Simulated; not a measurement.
# Run report: Au, single-point calculation

Au (P6₃/mmc, 2 atoms in the cell), computed with DFT, r2SCAN, plane waves, PAW, no spin polarisation.

The structure derives from an entry of the Crystallography Open Database. Some settings of this run were made unusual or wrong on purpose.

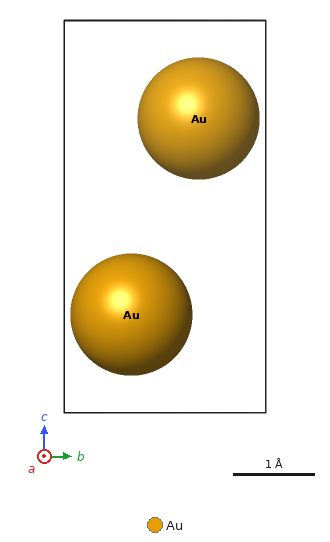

**Figure 1.** The structure (spheres-only view of the cell of the calculation, set on other vectors, along the a axis). An atom can appear more than once, as a periodic image.

Input file
```yaml
crystal:
  lattice:
    - [2.8902925737, 0.0, 0.0]
    - [0.0, 4.8647156942, 0.0]
    - [1.4451462868, 0.0, 2.5030667932]
  atoms:
    - { symbol: Au, position: [0.3333333333, 0.25, 0.3333333333] }
    - { symbol: Au, position: [0.6666666667, 0.75, 0.6666666667] }
basis:
  ecutwfc: 500
kpoints:
  mp_grid: { grid: [12, 7, 14] }
hamiltonian:
  xc: r2scan
scf:
  occupations: { method: fermi_dirac, width: 5.0 }
  max_iter: 80
output:
  forces: true
  eigenvalues: true
  stress: true
```

Launch command:
```bash
dft run input.yaml --threads 4 --pin off --max-ram 10240MiB --backend cpu --events-out ev --progress --plain --runs-dir out
```

The program's output
```
Warning: crystal.symmetry: narrowed to the stabiliser of the k-point mesh — unitary ops 24 → 4; excluded 20 operations that carry a point of the 12×7×14 mesh (shift [0, 0, 0]) off the mesh (the run samples exactly the mesh kpoints.mp_grid names, as under crystal.symmetry.detect: false, and its converged state has the mesh's symmetry, not the crystal's; ε∞, the Born charges and the force constants of a linear response (`dielectric:` by the response, `phonons.method: dfpt`) are averaged over those of the crystal's operations that the state keeps within a tolerance, where `mesh_tensors`, `unaveraged_element` or `gamma_mean_max_change_ev_ang2` stands beside them; a row that `dielectric.field_direction` solves alone is averaged likewise, with nothing beside; a Γ-centred mesh of equal divisions is mapped onto itself by every operation and keeps the whole group, as does a half-shifted one under kpoints.further_shifts: images)
band count auto-derived: 95 (N_el = 38.0; filled up to band 19; 23 by the electrons, moments and atoms)
Engine: dft, aarch64-unknown-linux-gnu
Pseudopotentials: kind: paw
Pseudopotential: Au, paw, valence charge 19, recommended cutoff 500 eV (meta_gga), Au.paw
Functional definition: r2SCAN
  parameter k0 = 0.174
  parameter k1 = 0.065
  parameter a1 = 4.9479
  exchange = r2scan_x(k0 = k0, k1 = k1, a1 = a1)
  correlation = r2scan_c
Crystal: 2 atoms, lattice volume = 35.194 Å³
Basis set: ecut = 500 eV, 881 PW (Γ), exchange–correlation on 96×144×96 points (64 copies of the dense FFT grid, shifted against one another)
Bands: 95, of which v1, the nominal top of the filled ones, is band 19 counted from 1 (18 counted from 0)
Symmetry: 4 space group operations
k-points: 344 of 1176
Non-local potential: Au, projectors of the file, l = 0: 3, l = 1: 2, l = 2: 2, l = 3: 1
PAW form: soft (Blöchl's): semilocal exchange-correlation on the pseudo side does not see the compensation charge
PAW frozen core: Au, regenerated for the run's functional (the file was generated under x = pbe(κ = 0.804, μ = 0.2195149727645171), c = pbe(β = 0.06672455060314922))
PAW one-centre angular grid: Au, 590 points (default); XC on 160 Gauss nodes
Initial density: superposition of atomic densities (neutral atoms: chi_scale 0, normalization atom), corrected by the library's trained network
Initial wavefunctions: pseudopotential atomic-orbital guess
Functional: x = r2scan, c = r2scan; τ floored in thin density (d = 2e-4 eV/Å³)
SCF iter   1: F=—  HF=-26372.819742 eV  |F-HF|=—  |Δ(HF+E_count)|=         —  Δρ=9.07e-2  dr2=3.16e0  dr2_τ=9.75e-2  ethr=1.77e-3  ⟨swp⟩=5.0  Hψ=128707  notcnv=0
preconditioner: auto → Kerker (q_TF=auto, 2.763 Å⁻¹)  [metal: Δε(μ)=0.022 eV  Ē_g=56.889 eV  σ=5.000 eV  W_gap=0.00  n_scr=10 (ndim 8)  ℏωp=29.4 eV  f_vac=0.000  D(μ)=1.14/eV (n_scr^D=2)]
SCF iter   2: F=—  HF=-26371.878121 eV  |F-HF|=—  |Δ(HF+E_count)|=   9.42e-1  Δρ=4.39e-2  dr2=7.00e-1  dr2_τ=6.61e-2  ethr=1.77e-3  ⟨swp⟩=1.0  Hψ=37840  notcnv=0
SCF iter   3: F=—  HF=-26371.778749 eV  |F-HF|=—  |Δ(HF+E_count)|=   9.94e-2  Δρ=1.17e-2  dr2=4.12e-2  dr2_τ=1.40e-3  ethr=1.77e-3  ⟨swp⟩=1.0  Hψ=33460  notcnv=0
SCF iter   4: F=—  HF=-26371.791683 eV  |F-HF|=—  |Δ(HF+E_count)|=   1.29e-2  Δρ=3.34e-3  dr2=2.39e-3  dr2_τ=2.48e-4  ethr=1.08e-4  ⟨swp⟩=1.2  Hψ=36155  notcnv=0
SCF iter   5: F=—  HF=-26371.792823 eV  |F-HF|=—  |Δ(HF+E_count)|=   1.14e-3  Δρ=8.24e-4  dr2=2.81e-4  dr2_τ=2.29e-5  ethr=6.28e-6  ⟨swp⟩=3.0  Hψ=54979  notcnv=0
SCF iter   6: F=—  HF=-26371.792894 eV  |F-HF|=—  |Δ(HF+E_count)|=   7.08e-5  Δρ=1.79e-4  dr2=1.27e-5  dr2_τ=3.85e-7  ethr=7.40e-7  ⟨swp⟩=1.1  Hψ=32774  notcnv=0
SCF iter   7: F=—  HF=-26371.792901 eV  |F-HF|=—  |Δ(HF+E_count)|=   7.43e-6  Δρ=4.75e-5  dr2=7.73e-7  dr2_τ=6.03e-8  ethr=3.34e-8  ⟨swp⟩=2.0  Hψ=46640  notcnv=0
SCF iter   8: F=-26371.792902 eV  HF=-26371.792902 eV  |F-HF|=2.30e-8  |Δ(HF+E_count)|=   3.95e-7  Δρ=8.76e-6  dr2=2.40e-8  dr2_τ=1.29e-9  ethr=2.63e-10  ⟨swp⟩=6.9  Hψ=132894  notcnv=0
SCF 1 converged in 8 iterations: F = -26371.792902 eV  dr2 = 2.40e-8
  greatest PAW one-centre occupation: 1.004 electrons in one spin orbital (limit 2), on the Au atom at site 1 (counted from 0), in its partial waves of l = 0
```

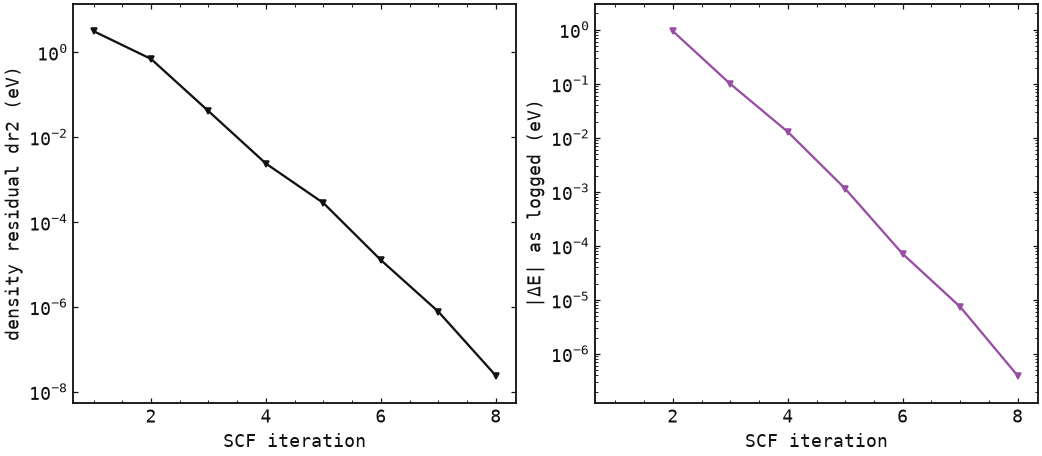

**Figure 2.** Convergence of the self-consistent field: density residual dr2 and size of the energy change against the SCF iteration. The residual falls at every step.

```
SCF converged after 8 iterations
Free energy (F): -26371.792902 eV
Harris-Foulkes:  -26371.792902 eV  (|F-HF|=2.30e-8)
Internal energy: -26281.621908 eV  (E = F + TS)
E sigma→0 (E₀):  -26326.707405 eV
Entropy (-TS):   -90.170993 eV (-45085.497 meV/atom)
Fermi energy:    22.220383 eV
--- Per-component energies (eV) ---
  E_band       = -498.056750
  E_kinetic    = 1220.850385
  E_local      = -3417.564557  (includes V_loc(G=0)·N_el)
  E_nonlocal   = 142.712217
  E_hartree    = 1427.953108
  E_xc         = -433.815890
  E_vxc        = -609.092209  (∫ρ·V_xc dr)
  E_paw        = -19449.989251  (= ΣΔE_a)
  E_vpaw       = -731.818041  (= ΣTr[D̂ρ^β])
  E_aug_tail   = 0.001393  (compensation charges beyond the density's cutoff)
  E_vtau       = 40.954892  (kinetic-family band-sum trace: ∫τ·v_τ [+ j·A + Jᵃ·Aᵃ] dr)
  E_ewald      = -5771.416666
  E_core_change = -0.352647  (= ΣΔE_core)
  E_smearing   = -90.170993  (= −TS)
  E_closure    = -0.000000  (closes the sum)
  Σ components = -26371.792902   (vs F -26371.792902, Δ=0.00e0)
--- Forces (eV/Å), atoms counted from 1 ---
  atom   1  Au     0.00000057     0.00000000    -0.00000331
  atom   2  Au    -0.00000057     0.00000000     0.00000331
  max |Σ_I F_I| component: 4.24e-22 eV/Å
--- Stress (GPa, compression-positive) ---
      139.233764       0.000000      -0.000004
        0.000000     132.343339       0.000000
       -0.000004       0.000000     139.233778
  P = ⅓ Tr σ = 136.9370 GPa (1369.370 kbar)
--- Band table (eV; the first three rows and the last of 344) ---
  k-point 0: bands = ["-90.3660", "-90.3577", "-41.0948", "-40.9511", "-40.9511", "-40.9287", "-40.9274", "-40.9274", "9.6703", "11.3075", "13.2592", "13.5287", "13.5287", "13.7820", "13.7820", "14.4196", "14.4196", "15.6261", "15.6261", "18.6525", "21.1937", "34.9525", "35.8656", "36.9014", "38.1530", "38.1530", "41.4507", "41.4507", "41.5749", "41.5749", "43.1282", "44.6438", "45.8396", "45.8396", "46.0897", "49.5125", "49.5125", "49.5438", "50.9467", "50.9468", "54.6573", "58.0382", "58.0382", "58.7871", "60.0855", "60.0855", "60.8600", "60.8600", "63.8140", "65.1291", "66.0631", "66.3821", "67.7872", "69.2175", "69.2175", "72.4005", "72.4005", "74.1229", "80.4677", "80.4677", "81.6016", "81.6016", "81.9263", "82.1202", "82.1202", "82.6923", "84.8783", "85.4165", "85.9475", "86.6780", "88.9644", "88.9644", "92.0922", "92.0923", "92.4290", "92.4290", "92.6613", "92.6613", "92.8483", "93.2831", "93.2831", "99.0289", "99.1256", "99.1256", "99.4289", "100.5183", "102.0513", "102.0514", "102.7479", "102.9214", "102.9214", "103.1323", "104.5476", "106.1988", "106.1988"]
  k-point 1: bands = ["-90.3655", "-90.3574", "-41.0921", "-40.9590", "-40.9535", "-40.9355", "-40.9296", "-40.9291", "9.8340", "11.4275", "13.2224", "13.5641", "13.6278", "13.7401", "13.8747", "14.3258", "14.3651", "15.3141", "15.6471", "19.1501", "21.2098", "34.9290", "36.0754", "36.3497", "37.2934", "37.8218", "39.9627", "41.5959", "42.1132", "42.4442", "42.9564", "44.8515", "45.6369", "45.9989", "47.5583", "47.5979", "47.6845", "49.7593", "52.5906", "52.7208", "55.7565", "56.6460", "56.7287", "58.9478", "59.7167", "60.8295", "61.0692", "61.2199", "65.0535", "65.5942", "66.8544", "66.9058", "67.6966", "68.1430", "69.1804", "72.4376", "72.4455", "75.4015", "78.8083", "79.4789", "79.5864", "80.9271", "81.7633", "82.5252", "82.6173", "83.4651", "83.9180", "84.8715", "86.1230", "87.3492", "88.3411", "88.4567", "89.9964", "90.9249", "91.4489", "91.6906", "92.5569", "94.3214", "94.5786", "94.9095", "96.9558", "97.5671", "97.6650", "99.0138", "99.5261", "100.2997", "100.8145", "102.1554", "102.5679", "103.2641", "103.5252", "104.4319", "104.9831", "105.3525", "105.3852"]
  k-point 2: bands = ["-90.3642", "-90.3566", "-41.0841", "-40.9808", "-40.9602", "-40.9580", "-40.9337", "-40.9326", "10.2999", "11.7353", "13.1152", "13.5744", "13.7968", "13.9142", "14.0033", "14.1422", "14.2241", "14.7971", "15.6945", "20.2727", "21.2748", "33.3036", "35.7178", "36.0567", "36.6126", "38.1001", "38.3525", "41.1123", "41.1174", "42.0051", "43.7147", "44.8584", "45.3841", "46.4821", "47.0773", "47.3858", "50.0176", "50.2535", "53.3839", "53.7446", "55.5549", "55.8259", "57.9244", "58.1843", "59.5511", "60.7441", "61.9747", "62.2375", "64.6117", "66.7512", "67.3535", "67.8155", "68.8363", "69.0798", "69.2894", "72.5818", "73.0977", "75.5982", "76.6273", "78.0047", "78.4680", "80.1164", "80.2642", "80.6176", "82.0451", "82.1153", "84.7791", "84.9063", "85.0719", "86.6661", "86.6836", "87.7655", "89.5507", "90.6382", "91.9115", "92.2884", "93.8261", "93.9175", "94.9834", "96.0238", "96.1669", "97.5895", "97.9534", "98.0767", "99.0423", "100.5082", "100.7550", "101.4999", "103.5649", "103.9343", "104.0212", "104.8589", "105.1507", "105.1917", "105.2591"]
  k-point 343: bands = ["-90.3544", "-90.3538", "-41.1152", "-41.1096", "-40.9848", "-40.9840", "-40.9760", "-40.9735", "11.5624", "11.7327", "12.3808", "12.4542", "14.3218", "14.8020", "15.2469", "15.8044", "15.9842", "16.0127", "19.7432", "20.0839", "22.7541", "22.9625", "32.5604", "32.5851", "33.0397", "34.0120", "36.6095", "37.0454", "40.4044", "40.6969", "45.2712", "45.8712", "46.8292", "48.1460", "52.2841", "53.3573", "53.4727", "53.6901", "54.3886", "54.6827", "57.8921", "58.0342", "58.1599", "59.2120", "60.8692", "61.7646", "62.6777", "63.3615", "63.9653", "64.3441", "66.0346", "66.9911", "67.3190", "67.4039", "70.0735", "70.1309", "73.0440", "74.5108", "74.5936", "76.7608", "77.5640", "77.7303", "79.4741", "80.4737", "80.9232", "81.3897", "83.0872", "83.2811", "84.4941", "85.8975", "88.2100", "89.1616", "89.9739", "90.0661", "90.8285", "91.8195", "93.0179", "93.6739", "94.2612", "94.8979", "95.5760", "96.2553", "96.9032", "97.7440", "97.9637", "98.4797", "98.8316", "99.7144", "99.9051", "100.5198", "101.1575", "101.8393", "104.8772", "106.5072", "107.6366"]
```

Outcome

```json
{"quantity": "outcome", "value": "converged"}
{"quantity": "space group (tolerance 0.01 Å)", "value": "P6₃/mmc (194)"}
{"quantity": "electrons treated", "value": "38"}
{"quantity": "free energy", "value": "−26371.7929 eV"}
{"quantity": "Fermi energy", "value": "22.220 eV"}
{"quantity": "gap on the k-point mesh", "value": "none (metallic)"}
{"quantity": "pressure", "value": "136.94 GPa"}
{"quantity": "largest force (length of the vector)", "value": "under 0.001 eV/Å"}
{"quantity": "hardware", "value": "4 threads of Arm Neoverse V2, 24 GiB of memory available, shared host"}
{"quantity": "wall time", "value": "26 s (CPU time 1.7 min)"}
{"quantity": "peak memory", "value": "1.3 GiB"}
```

A setting was made wrong on purpose: a smearing of electronvolts (`scf.occupations`). So wide a smearing fills empty bands and washes out gaps and moments. The run converged all the same; its numbers are those of the faulty input and shouldn't be used. The program warns: the k-point mesh lowers the symmetry that the run can use.
